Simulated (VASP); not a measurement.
# A VASP study of VO2 (PBEsol + U): structure first, properties next, part 14 of 14

Wanted: the relaxed cell of VO2 and its properties. The start is a cell from a database of measured crystal structures.

VASP 6.6.1, plane waves and PAW; the level of theory is named at each step.

Still holding for the runs below: The magnetic order is the lowest of the few collinear ones that converged above; longer or canted patterns were not tried.

So far, gap on the k-mesh (eV): step 2 (magnetic order: ferromagnetic) 1.48; step 11 (single point with fields (PBEsol + U)) 1.25; step 13 (total and projected DOS (PBEsol + U)) 1.20; step 15 (volume scan with PBEsol + U, volume scale 0.94) 1.41; step 16 (volume scan with PBEsol + U, volume scale 0.96) 1.36.

The database entry behind the starting cell differs from later determinations by our own check (a about 0.6 % short), so it need not match the best structure at ambient conditions.

**17. Volume scan with PBEsol + U, volume scale 0.98**

Level of this step: PBEsol, DFT+U (V d 5 eV), spin-polarised from a ferromagnetic start; plane waves and PAW (V_sv, O) (VASP).

Input file INCAR:

```
SYSTEM = VO2
PREC = Accurate
ENCUT = 520
EDIFF = 1E-06
NELM = 100
ISMEAR = 0
SIGMA = 0.05
LREAL = .FALSE.
ALGO = Normal
GGA = PS
NBANDS = 36
ISPIN = 2
MAGMOM = 1.089 1.089 -0.056 -0.056 -0.056 -0.056
LDAU = .TRUE.
LDAUTYPE = 2
LDAUL = 2 -1
LDAUU = 5 0
LDAUJ = 0 0
LDAUPRINT = 1
LASPH = .TRUE.
LMAXMIX = 4
LORBIT = 11
LWAVE = .FALSE.
LCHARG = .FALSE.
KPAR = 8
ISIF = 2
```

Input file POSCAR:

```
VO2
1.0
    4.4474955963      0.0000000000      0.0000000000
    0.0000000000      4.4474955963      0.0000000000
    0.0000000000      0.0000000000      2.9988289357
V O
2 4
Direct
    0.0000000000      0.0000000000      0.0000000000
    0.5000000000      0.5000000000      0.5000000000
    0.3003669100      0.3003669100      0.0000000000
    0.1996330900      0.8003669100      0.5000000000
    0.6996330900      0.6996330900      0.0000000000
    0.8003669100      0.1996330900      0.5000000000
```

Input file KPOINTS:

```
Automatic mesh
0
Gamma
5 5 7
0 0 0
```

PAW data sets: V_sv and O (PBE family, release 64).

On the command line:

```sh
mpirun -np 8 vasp_std
```

What it wrote:

```text
[... set-up lines as in an earlier step ...]
 entering main loop
       N       E                     dE             d eps       ncg     rms          rms(c)
DAV:   1     0.636838287685E+03    0.63684E+03   -0.27034E+04  3456   0.151E+03
DAV:   2    -0.921042464297E+01   -0.64605E+03   -0.60527E+03  3660   0.478E+02
DAV:   3    -0.617572949496E+02   -0.52547E+02   -0.51750E+02  3792   0.145E+02
DAV:   4    -0.626122494872E+02   -0.85495E+00   -0.85233E+00  3980   0.194E+01
[...]
DAV:  15    -0.464755228631E+02   -0.99011E-05   -0.20707E-05  3888   0.384E-02    0.249E-02
DAV:  16    -0.464755272773E+02   -0.44143E-05   -0.80439E-06  3448   0.271E-02    0.661E-03
DAV:  17    -0.464755276295E+02   -0.35221E-06   -0.11522E-06  2244   0.905E-03
   1 F= -.46475528E+02 E0= -.46475528E+02  d E =-.664850E-27  mag=     2.0000
```

It took 25 s on 8 MPI ranks of AMD EPYC 7R43, shared host; peak memory 1.8 GiB; 3 min of CPU time.

OUTCAR, selected parts (step 17):

```text
  Total        1.8267299      1.8267299      2.0873495     -0.0000000      0.0000000      0.0000000
  in kB       49.3403436     49.3403436     56.3797323     -0.0000000      0.0000000      0.0000000
  external PRESSURE =      51.6868065 kB  Pullay stress =       0.0000000 kB

 POSITION                                       TOTAL-FORCE (eV/Angst)
 -----------------------------------------------------------------------------------
      0.00000      0.00000      0.00000         0.000000      0.000000      0.000000
      2.22375      2.22375      1.49941         0.000000      0.000000      0.000000
      1.33588      1.33588      0.00000        -0.010522     -0.010522     -0.000000
      0.88787      3.55963      1.49941         0.010522     -0.010522     -0.000000
      3.11162      3.11162      0.00000         0.010522      0.010522      0.000000
      3.55963      0.88787      1.49941        -0.010522      0.010522      0.000000
 -----------------------------------------------------------------------------------
    total drift:                                0.000000      0.000000      0.000000

  FREE ENERGIE OF THE ION-ELECTRON SYSTEM (eV)
  ---------------------------------------------------
  free  energy   TOTEN  =       -46.4755276295 eV

  energy  without entropy=      -46.4755276295  energy(sigma->0) =      -46.47552763

 magnetization (x)
# of ion       s       p       d       tot
------------------------------------------
    1        0.015   0.013   1.054   1.082
    2        0.015   0.013   1.054   1.082
    3       -0.002  -0.050   0.000  -0.052
    4       -0.002  -0.050   0.000  -0.052
    5       -0.002  -0.050   0.000  -0.052
    6       -0.002  -0.050   0.000  -0.052
--------------------------------------------------
tot          0.020  -0.173   2.108   1.955

[... 1 part as in an earlier step ...]

[... 2 further parts left out ...]
[key lines of the parts left out:]
E-fermi :   5.6322
```

The pressure falls from 10.96 to 5.17 GPa.

The run ends at a pressure of 5.17 GPa, with forces up to 0.015 eV/Å.

**18. Volume scan with PBEsol + U, volume scale 1**

INCAR is that of step 17.

POSCAR: that of step 17 with these lines changed.

```diff
@@ -2,5 +2,5 @@
 1.0
-    4.4474955963      0.0000000000      0.0000000000
-    0.0000000000      4.4474955963      0.0000000000
-    0.0000000000      0.0000000000      2.9988289357
+    4.4775471538      0.0000000000      0.0000000000
+    0.0000000000      4.4775471538      0.0000000000
+    0.0000000000      0.0000000000      3.0190919080
 V O
```

KPOINTS is that of step 17.

On the command line:

```sh
mpirun -np 8 vasp_std
```

What it wrote:

```text
[... set-up lines as in an earlier step ...]
 entering main loop
       N       E                     dE             d eps       ncg     rms          rms(c)
DAV:   1     0.630832983995E+03    0.63083E+03   -0.26926E+04  3464   0.150E+03
DAV:   2    -0.101526899343E+02   -0.64099E+03   -0.60189E+03  3652   0.476E+02
DAV:   3    -0.619465963668E+02   -0.51794E+02   -0.50988E+02  3836   0.144E+02
DAV:   4    -0.627808882011E+02   -0.83429E+00   -0.83171E+00  3960   0.192E+01
[...]
DAV:  15    -0.464967303457E+02   -0.10821E-04   -0.26661E-05  3912   0.505E-02    0.242E-02
DAV:  16    -0.464967357471E+02   -0.54014E-05   -0.11013E-05  3428   0.309E-02    0.723E-03
DAV:  17    -0.464967363533E+02   -0.60613E-06   -0.10060E-06  2332   0.854E-03
   1 F= -.46496736E+02 E0= -.46496736E+02  d E =-.177476E-11  mag=     2.0000
```

It took 27 s on 8 MPI ranks; peak memory 1.9 GiB.

From OUTCAR (step 18):

```text
  Total       -0.0262334     -0.0262334      0.0057388      0.0000000      0.0000000      0.0000000
  in kB       -0.6943984     -0.6943984      0.1519060      0.0000000      0.0000000      0.0000000
  external PRESSURE =      -0.4122970 kB  Pullay stress =       0.0000000 kB

 POSITION                                       TOTAL-FORCE (eV/Angst)
 -----------------------------------------------------------------------------------
      0.00000      0.00000      0.00000         0.000000     -0.000000     -0.000000
      2.23877      2.23877      1.50955         0.000000     -0.000000     -0.000000
      1.34491      1.34491      0.00000         0.003258      0.003258     -0.000000
      0.89387      3.58368      1.50955        -0.003258      0.003258     -0.000000
      3.13264      3.13264      0.00000        -0.003258     -0.003258      0.000000
      3.58368      0.89387      1.50955         0.003258     -0.003258     -0.000000
 -----------------------------------------------------------------------------------
    total drift:                                0.000000      0.000000      0.000000

  FREE ENERGIE OF THE ION-ELECTRON SYSTEM (eV)
  ---------------------------------------------------
  free  energy   TOTEN  =       -46.4967363533 eV

  energy  without entropy=      -46.4967363533  energy(sigma->0) =      -46.49673635

[... 3 parts as in an earlier step ...]

[... 1 further part left out ...]
[key lines of the parts left out:]
E-fermi :   5.2638
```

The pressure falls from 5.17 to -0.04 GPa.

The run ends at a pressure of -0.04 GPa, with forces up to 0.0046 eV/Å.

**19. Volume scan with PBEsol + U, volume scale 1.02**

INCAR is that of step 18.

POSCAR: that of step 18 with these lines changed.

```diff
@@ -2,5 +2,5 @@
 1.0
-    4.4775471538      0.0000000000      0.0000000000
-    0.0000000000      4.4775471538      0.0000000000
-    0.0000000000      0.0000000000      3.0190919080
+    4.5072006481      0.0000000000      0.0000000000
+    0.0000000000      4.5072006481      0.0000000000
+    0.0000000000      0.0000000000      3.0390864768
 V O
```

KPOINTS is that of step 18.

On the command line:

```sh
mpirun -np 8 vasp_std
```

What it wrote:

```text
[... set-up lines as in an earlier step ...]
 entering main loop
       N       E                     dE             d eps       ncg     rms          rms(c)
DAV:   1     0.625037441075E+03    0.62504E+03   -0.26889E+04  3488   0.150E+03
DAV:   2    -0.105875545243E+02   -0.63562E+03   -0.59685E+03  3640   0.474E+02
DAV:   3    -0.620719874551E+02   -0.51484E+02   -0.50685E+02  3836   0.142E+02
DAV:   4    -0.629128893442E+02   -0.84090E+00   -0.83819E+00  3964   0.192E+01
[...]
DAV:  15    -0.464807298129E+02   -0.13915E-04   -0.31522E-05  3920   0.554E-02    0.228E-02
DAV:  16    -0.464807355005E+02   -0.56876E-05   -0.11259E-05  3448   0.310E-02    0.821E-03
DAV:  17    -0.464807362640E+02   -0.76348E-06   -0.93885E-07  2380   0.802E-03
   1 F= -.46480736E+02 E0= -.46480736E+02  d E =-.489694E-25  mag=     2.0000
```

It took 27 s on 8 MPI ranks; peak memory 1.8 GiB; 3.3 min of CPU time.

OUTCAR, selected parts (step 19):

```text
  Total       -1.7620007     -1.7620007     -1.9411080      0.0000000      0.0000000      0.0000000
  in kB      -45.7256430    -45.7256430    -50.3736523      0.0000000      0.0000000      0.0000000
  external PRESSURE =     -47.2749794 kB  Pullay stress =       0.0000000 kB

 POSITION                                       TOTAL-FORCE (eV/Angst)
 -----------------------------------------------------------------------------------
      0.00000      0.00000      0.00000         0.000000      0.000000      0.000000
      2.25360      2.25360      1.51954         0.000000      0.000000      0.000000
      1.35381      1.35381      0.00000         0.015754      0.015754      0.000000
      0.89979      3.60741      1.51954        -0.015754      0.015754      0.000000
      3.15339      3.15339      0.00000        -0.015754     -0.015754     -0.000000
      3.60741      0.89979      1.51954         0.015754     -0.015754     -0.000000
 -----------------------------------------------------------------------------------
    total drift:                                0.000000      0.000000      0.000000

  FREE ENERGIE OF THE ION-ELECTRON SYSTEM (eV)
  ---------------------------------------------------
  free  energy   TOTEN  =       -46.4807362640 eV

  energy  without entropy=      -46.4807362640  energy(sigma->0) =      -46.48073626

 magnetization (x)
# of ion       s       p       d       tot
------------------------------------------
    1        0.014   0.013   1.069   1.097
    2        0.014   0.013   1.069   1.097
    3       -0.003  -0.058   0.000  -0.060
    4       -0.003  -0.058   0.000  -0.060
    5       -0.003  -0.058   0.000  -0.060
    6       -0.003  -0.058   0.000  -0.060
--------------------------------------------------
tot          0.019  -0.205   2.139   1.953

[... 1 part as in an earlier step ...]

[... 2 further parts left out ...]
[key lines of the parts left out:]
E-fermi :   5.1976
```

The pressure falls from -0.04 to -4.73 GPa.

The run ends at a pressure of -4.73 GPa, with forces up to 0.022 eV/Å.

**20. Volume scan with PBEsol + U, volume scale 1.04**

INCAR is that of step 19.

POSCAR: that of step 19 with these lines changed.

```diff
@@ -2,5 +2,5 @@
 1.0
-    4.5072006481      0.0000000000      0.0000000000
-    0.0000000000      4.5072006481      0.0000000000
-    0.0000000000      0.0000000000      3.0390864768
+    4.5364690049      0.0000000000      0.0000000000
+    0.0000000000      4.5364690049      0.0000000000
+    0.0000000000      0.0000000000      3.0588213576
 V O
```

KPOINTS is that of step 19.

On the command line:

```sh
mpirun -np 8 vasp_std
```

What it wrote:

```text
[... set-up lines as in an earlier step ...]
 entering main loop
       N       E                     dE             d eps       ncg     rms          rms(c)
DAV:   1     0.629755993717E+03    0.62976E+03   -0.27008E+04  3472   0.150E+03
DAV:   2    -0.946025257555E+01   -0.63922E+03   -0.60023E+03  3656   0.472E+02
DAV:   3    -0.621000256109E+02   -0.52640E+02   -0.51791E+02  3836   0.143E+02
DAV:   4    -0.630114988062E+02   -0.91147E+00   -0.90885E+00  3948   0.194E+01
[...]
DAV:  15    -0.464310297851E+02   -0.17276E-04   -0.36718E-05  3848   0.627E-02    0.224E-02
DAV:  16    -0.464310355575E+02   -0.57724E-05   -0.12559E-05  3456   0.328E-02    0.942E-03
DAV:  17    -0.464310364682E+02   -0.91073E-06   -0.11279E-06  2512   0.891E-03
   1 F= -.46431036E+02 E0= -.46431036E+02  d E =-.492730E-11  mag=     2.0000
```

Run time: 26 s. Hardware: 8 MPI ranks; peak memory 1.8 GiB.

Parts of OUTCAR (step 20):

```text
  Total       -3.3922145     -3.3922145     -3.7666180      0.0000000      0.0000000      0.0000000
  in kB      -86.3383777    -86.3383777    -95.8676656      0.0000000      0.0000000      0.0000000
  external PRESSURE =     -89.5148070 kB  Pullay stress =       0.0000000 kB

 POSITION                                       TOTAL-FORCE (eV/Angst)
 -----------------------------------------------------------------------------------
      0.00000      0.00000      0.00000         0.000000     -0.000000      0.000000
      2.26823      2.26823      1.52941         0.000000     -0.000000      0.000000
      1.36261      1.36261      0.00000         0.027061      0.027061     -0.000000
      0.90563      3.63084      1.52941        -0.027061      0.027061     -0.000000
      3.17386      3.17386      0.00000        -0.027061     -0.027061      0.000000
      3.63084      0.90563      1.52941         0.027061     -0.027061      0.000000
 -----------------------------------------------------------------------------------
    total drift:                                0.000000      0.000000      0.000000

  FREE ENERGIE OF THE ION-ELECTRON SYSTEM (eV)
  ---------------------------------------------------
  free  energy   TOTEN  =       -46.4310364682 eV

  energy  without entropy=      -46.4310364682  energy(sigma->0) =      -46.43103647

 magnetization (x)
# of ion       s       p       d       tot
------------------------------------------
    1        0.014   0.013   1.078   1.105
    2        0.014   0.013   1.078   1.105
    3       -0.003  -0.062   0.000  -0.064
    4       -0.003  -0.062   0.000  -0.064
    5       -0.003  -0.062   0.000  -0.064
    6       -0.003  -0.062   0.000  -0.064
--------------------------------------------------
tot          0.018  -0.222   2.156   1.952

[... 1 part as in an earlier step ...]

[... 2 further parts left out ...]
[key lines of the parts left out:]
E-fermi :   4.8538
```

The pressure falls from -4.73 to -8.95 GPa.

The run ends at a pressure of -8.95 GPa, with forces up to 0.038 eV/Å.

**21. Volume scan with PBEsol + U, volume scale 1.06**

A prediction first. A parabola through the 6 pressures of evenly scaled cells so far, P = -0.05 -247.9 t +545 t² GPa with t = ln(V/V₁) and V₁ the volume at scale 1, gives -12.65 GPa at t = +0.0583.

INCAR is that of step 20.

POSCAR: that of step 20 with these lines changed.

```diff
@@ -2,5 +2,5 @@
 1.0
-    4.5364690049      0.0000000000      0.0000000000
-    0.0000000000      4.5364690049      0.0000000000
-    0.0000000000      0.0000000000      3.0588213576
+    4.5653644910      0.0000000000      0.0000000000
+    0.0000000000      4.5653644910      0.0000000000
+    0.0000000000      0.0000000000      3.0783048215
 V O
```

KPOINTS is that of step 20.

On the command line:

```sh
mpirun -np 8 vasp_std
```

What it wrote:

```text
[... set-up lines as in an earlier step ...]
 entering main loop
       N       E                     dE             d eps       ncg     rms          rms(c)
DAV:   1     0.618290847621E+03    0.61829E+03   -0.26963E+04  3464   0.149E+03
DAV:   2    -0.117563506277E+02   -0.63005E+03   -0.59214E+03  3696   0.469E+02
DAV:   3    -0.622532141095E+02   -0.50497E+02   -0.49684E+02  3840   0.140E+02
DAV:   4    -0.630819216452E+02   -0.82871E+00   -0.82632E+00  3924   0.187E+01
[...]
DAV:  16    -0.463510975114E+02   -0.60408E-05   -0.14942E-05  3560   0.359E-02    0.109E-02
DAV:  17    -0.463510985396E+02   -0.10282E-05   -0.17290E-06  2744   0.103E-02    0.910E-03
DAV:  18    -0.463510987517E+02   -0.21205E-06   -0.94448E-07  2284   0.133E-02
   1 F= -.46351099E+02 E0= -.46351099E+02  d E =-.364225E-25  mag=     2.0000
```

Wall time 27 s (8 MPI ranks); peak memory 1.9 GiB.

Parts of OUTCAR (step 21):

```text
  Total       -4.8981027     -4.8981027     -5.4491539     -0.0000000      0.0000000      0.0000000
  in kB     -122.3139344   -122.3139344   -136.0746164     -0.0000000      0.0000000      0.0000000
  external PRESSURE =    -126.9008284 kB  Pullay stress =       0.0000000 kB

 POSITION                                       TOTAL-FORCE (eV/Angst)
 -----------------------------------------------------------------------------------
      0.00000      0.00000      0.00000         0.000000      0.000000      0.000000
      2.28268      2.28268      1.53915         0.000000      0.000000      0.000000
      1.37128      1.37128      0.00000         0.037209      0.037209      0.000000
      0.91140      3.65397      1.53915        -0.037209      0.037209      0.000000
      3.19408      3.19408      0.00000        -0.037209     -0.037209     -0.000000
      3.65397      0.91140      1.53915         0.037209     -0.037209     -0.000000
 -----------------------------------------------------------------------------------
    total drift:                                0.000000      0.000000      0.000000

  FREE ENERGIE OF THE ION-ELECTRON SYSTEM (eV)
  ---------------------------------------------------
  free  energy   TOTEN  =       -46.3510987517 eV

  energy  without entropy=      -46.3510987517  energy(sigma->0) =      -46.35109875

 magnetization (x)
# of ion       s       p       d       tot
------------------------------------------
    1        0.014   0.012   1.087   1.113
    2        0.014   0.012   1.087   1.113
    3       -0.003  -0.066   0.000  -0.069
    4       -0.003  -0.066   0.000  -0.069
    5       -0.003  -0.066   0.000  -0.069
    6       -0.003  -0.066   0.000  -0.069
--------------------------------------------------
tot          0.018  -0.239   2.173   1.952

[... 1 part as in an earlier step ...]

[... 2 further parts left out ...]
[key lines of the parts left out:]
E-fermi :   4.8100
```

The pressure falls from -8.95 to -12.69 GPa. The parabola predicted -12.65 GPa, +0.04 GPa off.

**22. Comparing the runs**

Times are for 8 MPI ranks of AMD EPYC 7R43, shared host. Results by setting:

```tsv
no.	volume scale	energy above the lowest point (meV/atom)	pressure (GPa)	gap on the k-mesh (eV)	time	memory (GiB)
1	0.94	32.18	17.39	1.413	25 s	1.8
2	0.96	14.01	10.96	1.357	27 s	1.8
3	0.98	3.53	5.169	1.302	25 s	1.8
4	1	0	-0.04123	1.247	27 s	1.9
5	1.02	2.67	-4.727	1.192	27 s	1.8
6	1.04	10.95	-8.951	1.138	26 s	1.8
7	1.06	24.27	-12.69	1.084	27 s	1.9
```

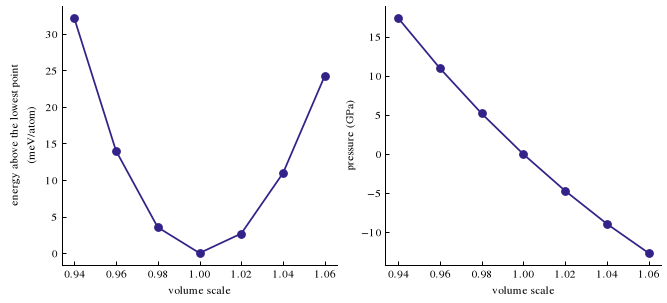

The series as plots.

**23. Fit for PBEsol + U**

This step: Birch-Murnaghan fit, PBEsol, DFT+U (V d 5 eV); plane waves and PAW (VASP 6.6.1).

No new run; the numbers come from the runs before.

This step gave:

- pressure derivative of the bulk modulus: 4.300
- r.m.s. error of the fit: 3.84e-6 eV/atom
- minimum inside the sampled range: yes
- bulk modulus: 245.9 GPa
- equilibrium volume of the fit: 10.10 Å³/atom

Table of energy above the fitted minimum by volume:

```tsv
volume (Å³/atom)	energy above the fitted minimum (eV/atom)
9.483	0.0322
9.684	0.0140
9.886	0.00355
10.088	1.7e-5
10.290	0.00268
10.492	0.0110
10.693	0.0243
```

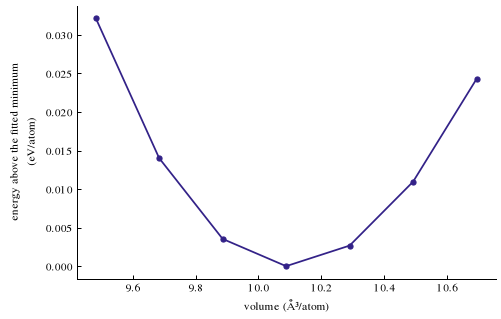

Energy above the fitted minimum, plotted against volume.

The fitted volume lies +0.10 % from the relaxed one. At a finite cutoff and mesh the minimum of the energy and the zero of the stress don't quite coincide, and the relaxation stops at a threshold. The atoms bear forces along the scan, since they were held; freeing them would lower the modulus.

**24. What came out**

```
relaxed volume                                             : 10.09 Å³/atom
relaxed conventional cell a, b, c                          : 4.478, 4.478, 3.019 Å
space group after relaxing, within 0.02 Å                  : P4_2/mnm (No. 136)
moment of the cell (8×8×11 mesh)                           : 2.00 μB
largest site moment (8×8×11 mesh)                          : 1.09 μB on V1
band gap                                                   : 1.17 eV, indirect (least direct gap of that run 1.46 eV)
gap among the points of the DOS mesh alone, an upper bound : 1.20 eV
strongest peak of ε2, mean over directions                 : 3.47 eV
ε1 at zero frequency, no local fields, mean                : 8.68
bulk modulus from the fit                                  : 246 GPa
volume from the fit                                        : 10.1 Å³/atom
```

**Reading.** With PBEsol + U, VO2 relaxes to 10.09 Å³/atom in space group P4_2/mnm, has an indirect gap of 1.17 eV, keeps moments of up to 1.09 μB (8×8×11 mesh) and has a bulk modulus of 246 GPa at fixed shape and positions, an upper bound. Against the listed cell the volume lies +2.8 % (a -1.2 %, c +5.2 %). Band structure (PBEsol + U), spin up: The path shows an indirect gap of 1.17 eV (valence top at Γ, conduction bottom at R). The least direct gap is 1.46 eV. Band structure (PBEsol + U), spin down: The path shows an indirect gap of 2.19 eV (valence top at Γ, conduction bottom at R). The least direct gap is 2.55 eV. Semilocal functionals usually underestimate gaps. Only a few collinear orders were tried, on the cell as listed. No search among competing phases was made, and a listed structure need not be the one stable at ambient conditions. All values are for a static lattice at zero temperature.

[Lines on the potential files, build, host, timing and source positions are cut from VASP's logs without a mark.]

[Logs are printed without paths, hosts, clocks, repeated set-up lines and the standing remarks that a program may print on its own settings, such as how far it seeks lower states.]

[Hosts, paths, dates, database ids (printed as entryN), source tags and the programs' standing remarks are cut or masked in the printed files.]

[A measured line is paired with the nearest computed mode of its activity, which favours agreement.]

[In band tables of VASP the shares of atoms and orbitals are scaled to a sum of 1 inside the atoms' spheres.]
